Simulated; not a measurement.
# PHS (singlet): wave-function methods side by side at distance P1–S2 = 2.154 Å, cc-pVDZ, part 2 of 2

Gaussian basis; cc-pVDZ, core rule «outside noble gas», up to 10 orbitals frozen. Earlier steps stand in the parts before.

## Step 8: CCSDT(Q) on UHF

File in.yaml:

```yaml
crystal:
  periodic: [false, false, false]
  atoms:
    - {symbol: P, position_ang: [0.000000, 0.043399, 1.117930]}
    - {symbol: S, position_ang: [0.000000, -0.079900, -1.032538]}
    - {symbol: H, position_ang: [0.000000, 1.208188, -1.506193]}
basis:
  gaussian: {orbitals: cc-pVDZ}
magnetization: {spin_polarized: true, initial_magnetization: 0}
correlation: {method: ccsdt_q, electrons: outside_noble_gas}
```

Command:

```sh
$ dft run in.yaml --threads 1 --pin off --events-out ev --progress --plain --max-ram 2393MiB
```

Log (excerpt; [...] marks lines left out):

```text
Functional definition: HF
  name "HF"
  cite "Fock, Z. Phys. 61, 126 (1930) doi:10.1007/BF01340294"
  parent pbe
[...]
776 factors; integrals over basis functions are off by at most 2.1e-7 eV
[...]
mean field -20104.39693453 eV, -738.8229600943 hartree, gradient 1.8e-6 eV, S^2 0.983776; 12 other end points of the search recorded, 0 dependent functions left out
determinant -20104.39693453 eV, -738.8229600943 hartree, with singles and doubles -20111.11024630 eV, -739.0696697513 hartree
determinant -20104.35155730 eV, -738.8212925120 hartree, with singles and doubles -20111.02221515 eV, -739.0664346663 hartree
determinant -20104.39693453 eV, -738.8229600943 hartree, with singles and doubles -20111.11794649 eV, -739.0699527280 hartree
determinant -20104.35155730 eV, -738.8212925120 hartree, with singles and doubles -20111.04306498 eV, -739.0672008834 hartree
determinant -20103.51421527 eV, -738.7905207600 hartree, with singles and doubles -20110.78725629 eV, -739.0578000876 hartree
determinant -20102.28667009 eV, -738.7454093066 hartree, with singles and doubles -20109.46594316 eV, -739.0092427254 hartree
10 core orbitals not correlated: weight in the atoms' cores, before any rotation towards them, 1.000 or more for the frozen orbitals, at most 0.000 for the correlated occupied ones
reference -20104.39693453 eV, -738.8229600943 hartree; 6, 6 occupied and 25, 25 virtual orbitals, 776 factors
second order -5.69367425 eV of doubles, -0.00000000 eV of singles
cycle   1  -6.32655532 eV  change   -6.3e-1 eV  update   9.3e-2
[...]
cycle  30  -7.20323927 eV  change    6.8e-7 eV  update   4.9e-7
perturbative correction -0.08794073 eV, -0.0032317621 hartree
WARN: the results are in doubt because among natural orbitals full CI differs from the method by +0.640 eV
Total energy: -20111.68811453 eV, -739.0909060170 hartree
In doubt: among natural orbitals full CI differs from the method by +0.640 eV
```

Wall time 16 s (1 thread of Intel Xeon 6975P-C, shared host); peak memory 0.27 GiB.

From the report: ⟨S²⟩ of the determinant 0.984 (pure singlet: 0.00); correlation -7.2912 eV; T1 0.044; largest double amplitude 0.63. The determinant is far from a pure spin state, so its energy mixes those of several spin states (harmless only where they are near-degenerate, as at dissociation). The program marks this result as in doubt; its last lines say why.

## Step 9: CASSCF and MRCISD+Q, 2 electrons in 2 orbitals

Changes to in.yaml since step 8:

```diff
@@ -8,3 +8,2 @@
   gaussian: {orbitals: cc-pVDZ}
-magnetization: {spin_polarized: true, initial_magnetization: 0}
-correlation: {method: ccsdt_q, electrons: outside_noble_gas}
+correlation: {method: fic_mrcisd_q, electrons: outside_noble_gas, active_space: {window: {electrons: 2, orbitals: 2}}}
```

Launched as before.

Log (excerpt; [...] marks lines left out):

```text
Functional definition: HF
  name "HF"
  cite "Fock, Z. Phys. 61, 126 (1930) doi:10.1007/BF01340294"
  parent pbe
[...]
432 factors; integrals over basis functions are off by at most 1.4e-3 eV
[...]
mean field -20103.51414607 eV, -738.7905182169 hartree, gradient 1.9e-6 eV, S^2 0.000000; 2 other end points of the search recorded, 0 dependent functions left out; unrestricted orbitals would lower it
reference -20103.51414607 eV, -738.7905182169 hartree; 16, 16 occupied and 25, 25 virtual orbitals, 432 factors
state -20103.95649374 eV, -738.8067741938 hartree
contracted CI cycle   1: correlation 0.00000000 eV, 0.0000000000 hartree, residual 1.90e1 eV
contracted CI cycle   2: correlation -5.95453329 eV, -0.2188250624 hartree, residual 3.15e0 eV
contracted CI cycle   3: correlation -6.16972592 eV, -0.2267332455 hartree, residual 1.17e0 eV
contracted CI cycle   4: correlation -6.20435041 eV, -0.2280056723 hartree, residual 5.68e-1 eV
contracted CI cycle   5: correlation -6.21603326 eV, -0.2284350088 hartree, residual 3.39e-1 eV
contracted CI cycle   6: correlation -6.21935760 eV, -0.2285571763 hartree, residual 1.56e-1 eV
contracted CI cycle   7: correlation -6.22008637 eV, -0.2285839578 hartree, residual 8.35e-2 eV
contracted CI cycle   8: correlation -6.22031941 eV, -0.2285925220 hartree, residual 4.93e-2 eV
contracted CI cycle   9: correlation -6.22038833 eV, -0.2285950550 hartree, residual 2.46e-2 eV
contracted CI cycle  10: correlation -6.22040334 eV, -0.2285956066 hartree, residual 1.12e-2 eV
contracted CI cycle  11: correlation -6.22040625 eV, -0.2285957135 hartree, residual 4.48e-3 eV
contracted CI cycle  12: correlation -6.22040670 eV, -0.2285957300 hartree, residual 1.63e-3 eV
contracted CI cycle  13: correlation -6.22040676 eV, -0.2285957322 hartree, residual 6.32e-4 eV
state -20103.95649374 eV, -738.8067741938 hartree; corrected -20110.99026056 eV, -739.0652603567 hartree
Total energy: -20110.99026056 eV, -739.0652603567 hartree
```

It took 0.78 s on 1 thread of Intel Xeon 6975P-C, shared host.

From the report: 2 determinants; active occupations 1.95, 0.05.

## Step 10: CASSCF and NEVPT2, 2 electrons in 2 orbitals

Changes to in.yaml since step 9:

```diff
@@ -8,2 +8,2 @@
   gaussian: {orbitals: cc-pVDZ}
-correlation: {method: fic_mrcisd_q, electrons: outside_noble_gas, active_space: {window: {electrons: 2, orbitals: 2}}}
+correlation: {method: sc_nevpt2, electrons: outside_noble_gas, active_space: {window: {electrons: 2, orbitals: 2}}}
```

Same command.

Log:

```text
Functional definition: HF
  name "HF"
  cite "Fock, Z. Phys. 61, 126 (1930) doi:10.1007/BF01340294"
  parent pbe
  exchange = exact_x
  correlation = 0
432 factors; integrals over basis functions are off by at most 1.4e-3 eV
mean field evaluation 1: about -20102.9939 eV, gradient 9.4e0 eV
mean field evaluation 2: about -20102.9974 eV, gradient 9.4e0 eV
mean field evaluation 4: about -20103.5010 eV, gradient 1.0e0 eV
mean field evaluation 8: about -20103.5141 eV, gradient 1.0e-3 eV
mean field evaluation 16: about -20103.5116 eV, gradient 4.2e-1 eV
mean field -20103.51414607 eV, -738.7905182169 hartree, gradient 1.9e-6 eV, S^2 0.000000; 2 other end points of the search recorded, 0 dependent functions left out; unrestricted orbitals would lower it
reference -20103.51414607 eV, -738.7905182169 hartree; 16, 16 occupied and 25, 25 virtual orbitals, 432 factors
state -20103.95649374 eV, -738.8067741938 hartree
state -20103.95649374 eV, -738.8067741938 hartree; corrected -20109.70137572 eV, -739.0178947125 hartree
Total energy: -20109.70137572 eV, -739.0178947125 hartree
```

Run time: 0.57 s. Hardware: 1 thread of Intel Xeon 6975P-C, shared host.

From the report: 2 determinants; active occupations 1.95, 0.05.

## Step 11: CASSCF and MRCISD+Q, 12 electrons in 9 orbitals

Changes to in.yaml since step 10:

```diff
@@ -8,2 +8,2 @@
   gaussian: {orbitals: cc-pVDZ}
-correlation: {method: sc_nevpt2, electrons: outside_noble_gas, active_space: {window: {electrons: 2, orbitals: 2}}}
+correlation: {method: fic_mrcisd_q, electrons: outside_noble_gas, active_space: {window: {electrons: 12, orbitals: 9}, shells: [{species: H, l: s, shell: 1}, {species: P, l: s, shell: 3}, {species: P, l: p, shell: 3}, {species: S, l: s, shell: 3}, {species: S, l: p, shell: 3}]}}
```

Launched as before.

Log (excerpt; [...] marks lines left out):

```text
Functional definition: HF
  name "HF"
  cite "Fock, Z. Phys. 61, 126 (1930) doi:10.1007/BF01340294"
  parent pbe
[...]
776 factors; integrals over basis functions are off by at most 2.1e-7 eV
[...]
mean field -20103.51421527 eV, -738.7905207600 hartree, gradient 2.2e-6 eV, S^2 0.000000; 2 other end points of the search recorded, 0 dependent functions left out; unrestricted orbitals would lower it
reference -20103.51421527 eV, -738.7905207600 hartree; 16, 16 occupied and 25, 25 virtual orbitals, 776 factors
state -20105.33831900 eV, -738.8575553353 hartree
contracted CI cycle   1: correlation 0.00000000 eV, 0.0000000000 hartree, residual 1.76e1 eV
contracted CI cycle   2: correlation -5.03080446 eV, -0.1848786539 hartree, residual 3.67e0 eV
contracted CI cycle   3: correlation -5.25126193 eV, -0.1929803164 hartree, residual 7.20e-1 eV
contracted CI cycle   4: correlation -5.25987767 eV, -0.1932969392 hartree, residual 1.69e-1 eV
contracted CI cycle   5: correlation -5.26034646 eV, -0.1933141668 hartree, residual 3.95e-2 eV
contracted CI cycle   6: correlation -5.26037139 eV, -0.1933150829 hartree, residual 8.10e-3 eV
contracted CI cycle   7: correlation -5.26037246 eV, -0.1933151222 hartree, residual 1.87e-3 eV
contracted CI cycle   8: correlation -5.26037252 eV, -0.1933151244 hartree, residual 4.46e-4 eV
state -20105.33831900 eV, -738.8575553353 hartree; corrected -20111.10713076 eV, -739.0695552575 hartree
Total energy: -20111.10713076 eV, -739.0695552575 hartree
Checks for a lower state left out: starts, orbital_swaps
```

Run time: 3.5 s. Hardware: 1 thread of Intel Xeon 6975P-C, shared host; peak memory 0.35 GiB.

From the report: 3,528 determinants; active occupations 2.00, 1.99, 1.98, 1.97, 1.96, 1.95, 0.08, 0.05, 0.03.

## Step 12: CASSCF and NEVPT2, 12 electrons in 9 orbitals

File in.yaml:

```yaml
crystal:
  periodic: [false, false, false]
  atoms:
    - {symbol: P, position_ang: [0.000000, 0.043399, 1.117930]}
    - {symbol: S, position_ang: [0.000000, -0.079900, -1.032538]}
    - {symbol: H, position_ang: [0.000000, 1.208188, -1.506193]}
basis:
  gaussian: {orbitals: cc-pVDZ}
correlation: {method: sc_nevpt2, electrons: outside_noble_gas, active_space: {window: {electrons: 12, orbitals: 9}, shells: [{species: H, l: s, shell: 1}, {species: P, l: s, shell: 3}, {species: P, l: p, shell: 3}, {species: S, l: s, shell: 3}, {species: S, l: p, shell: 3}]}}
```

Same command.

Log:

```text
Functional definition: HF
  name "HF"
  cite "Fock, Z. Phys. 61, 126 (1930) doi:10.1007/BF01340294"
  parent pbe
  exchange = exact_x
  correlation = 0
776 factors; integrals over basis functions are off by at most 2.1e-7 eV
mean field evaluation 1: about -20102.9948 eV, gradient 9.4e0 eV
mean field evaluation 2: about -20102.9974 eV, gradient 9.4e0 eV
mean field evaluation 4: about -20103.5012 eV, gradient 1.0e0 eV
mean field evaluation 8: about -20103.5142 eV, gradient 1.0e-3 eV
mean field evaluation 16: about -20103.5117 eV, gradient 4.2e-1 eV
mean field -20103.51421527 eV, -738.7905207600 hartree, gradient 2.2e-6 eV, S^2 0.000000; 2 other end points of the search recorded, 0 dependent functions left out; unrestricted orbitals would lower it
reference -20103.51421527 eV, -738.7905207600 hartree; 16, 16 occupied and 25, 25 virtual orbitals, 776 factors
state -20105.33831900 eV, -738.8575553353 hartree
state -20105.33831900 eV, -738.8575553353 hartree; corrected -20109.84095871 eV, -739.0230242927 hartree
Total energy: -20109.84095871 eV, -739.0230242927 hartree
Checks for a lower state left out: starts, orbital_swaps
```

Wall time 2.1 s (1 thread of Intel Xeon 6975P-C, shared host).

From the report: 3,528 determinants; active occupations 2.00, 1.99, 1.98, 1.97, 1.96, 1.95, 0.08, 0.05, 0.03.

## Step 13: Natural occupations

Natural occupations of the CASSCF valence state about the gap (report; correlated orbitals 2 to 9): 1.988, 1.983, 1.973, 1.959, 1.945, 0.075, 0.046, 0.034. The count of effectively unpaired electrons, Σ n²(2 − n)², is 0.06; a single determinant of this spin has 0.

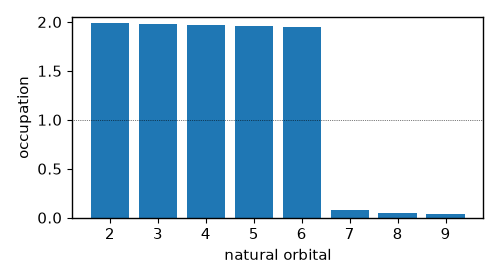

Natural occupations of the CASSCF valence state.

## Step 14: Misses and costs

No level here is safe as a reference; RCCSDT(Q) serves as a yardstick only. Rows without a time come out of other runs: HF, MP2 and CCSD of CCSD(T), CCSDT of CCSDT(Q), CASSCF and MRCISD of the multireference runs.

Differences are taken before rounding.

| method | energy from the lowest RHF (meV) | from RCCSDT(Q) (meV) | time |
| --- | --- | --- | --- |
| RHF | 0.0 | +7644.3 |  |
| UHF | -882.7 | +6761.6 |  |
| RMP2 | -6301.6 | +1342.8 |  |
| UMP2 | -6576.4 | +1068.0 |  |
| CISD | -6559.3 | +1085.1 | 0.51 s |
| RCCSD | -7274.7 | +369.6 |  |
| UCCSD | -7603.7 | +40.6 |  |
| RCCSD(T) | -7567.8 | +76.6 | 0.45 s |
| UCCSD(T) | -7862.4 | -218.1 | 3 s |
| BCCD(T) | -7568.6 | +75.8 | 0.54 s |
| RCCSDT | -7611.4 | +32.9 |  |
| UCCSDT | -8086.0 | -441.7 |  |
| RCCSDT(Q) | -7644.3 | 0 | 2.5 s |
| UCCSDT(Q) | -8174.0 | -529.6 | 16 s |
| CASSCF pair | -442.3 | +7202.0 |  |
| NEVPT2 pair | -6187.2 | +1457.1 | 0.57 s |
| MRCISD pair | -6662.8 | +981.6 |  |
| MRCISD+Q pair | -7476.1 | +168.2 | 0.78 s |
| CASSCF valence | -1824.2 | +5820.1 |  |
| NEVPT2 valence | -6326.8 | +1317.5 | 2.1 s |
| MRCISD valence | -7084.5 | +559.8 |  |
| MRCISD+Q valence | -7593.0 | +51.3 | 3.5 s |

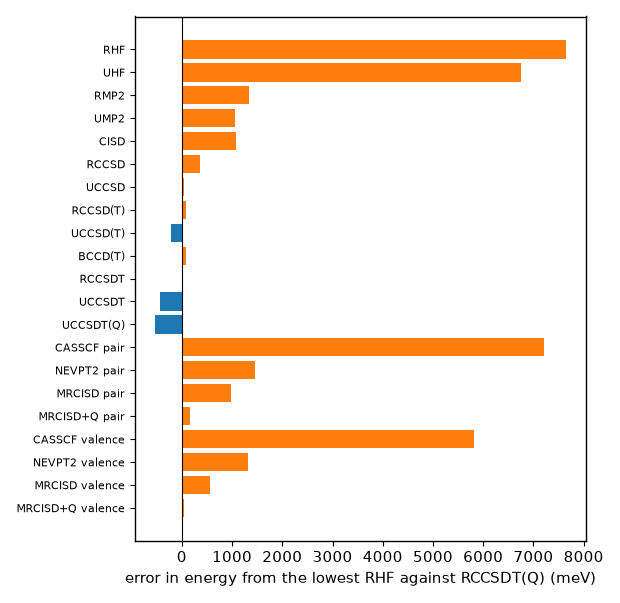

Error of each method against RCCSDT(Q).

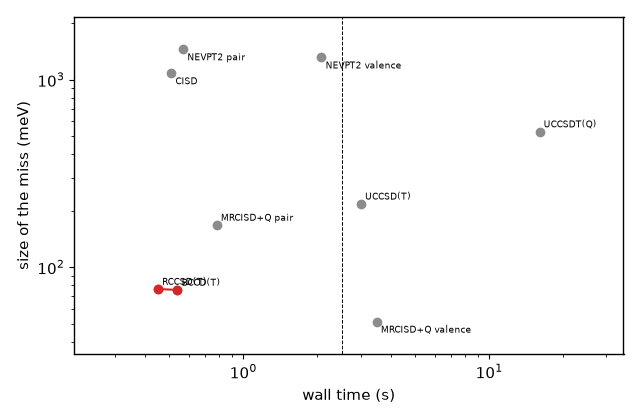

Miss against cost. Red marks the levels that no quicker level drawn beats (of those quicker than the yardstick), and the dashed line is the time of RCCSDT(Q). Times are from a shared host. Runs this short are mostly start-up, so their order is noise.

The program flags UCCSD(T), UCCSDT(Q) as in doubt (see the logs), so those rows may rest on another solution; read them beside their warnings.

## Step 15: Results

The summary covers parts 1 to 2.

| quantity | value |
| --- | --- |
| RCCSDT(Q) below the RHF energy | -7.6443 eV |
| RMP2 from RCCSDT(Q) | +1342.8 meV |
| UMP2 from RCCSDT(Q) | +1068.0 meV |
| RCCSD from RCCSDT(Q) | +369.6 meV |
| RCCSD(T) from RCCSDT(Q) | +76.6 meV |
| UCCSD(T) from RCCSDT(Q) | -218.1 meV |
| UCCSDT(Q) from RCCSDT(Q) | -529.6 meV |
| NEVPT2 pair from RCCSDT(Q) | +1457.1 meV |
| MRCISD+Q pair from RCCSDT(Q) | +168.2 meV |
| NEVPT2 valence from RCCSDT(Q) | +1317.5 meV |
| T1 diagnostic | 0.029 |
| effectively unpaired electrons | 0.06 |

In words: RCCSD(T) lands +76.6 meV from the yardstick (1.0 % of the correlation energy). CCSD(T) misses by +76.6 meV on the restricted determinant and by -218.1 meV on the unrestricted one; the two need not hold the same state or core. One determinant dominates. Warnings: restricted reference is unstable; spin contamination; large T1 diagnostic.
